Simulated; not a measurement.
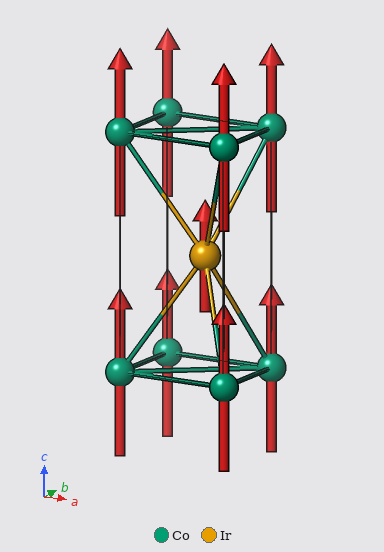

The figure gives a ball-and-stick picture of the atoms, viewed slightly off an axis. The edges of the simulation cell are marked. Arrows are the site magnetic moments above 0.25 μB; longer means larger, and red and blue are up and down (without spin-orbit coupling the axis itself is arbitrary).

This is the state reached for CoIr. Electronic-structure method: unnamed code, DFT PBE, scalar-relativistic, plane waves, PAW. Parameters: a kinetic-energy cutoff of 420 eV, the zone sampled with 24×24×14 points, Gaussian smearing of 0.2 eV, collinear spins.

Question: What is the magnetic arrangement?

Answer: Ferromagnetic (within this cell). Site moments: 1 Co +1.7 μB and 1 Ir +0.3 μB. The net spin moment of the whole cell is 2.0 μB.

It goes back to a structure listed in the Materials Project. The geometry was optimised with DFT PBE, scalar-relativistic, plane waves, PAW.

The PBE cell relaxation behind this (2 atoms in its input) took 5.9 min of wall time on one thread of Intel Xeon Platinum 8375C (Ice Lake), with a peak memory of 0.88 GiB. The host was shared with other jobs. The program was a development build.
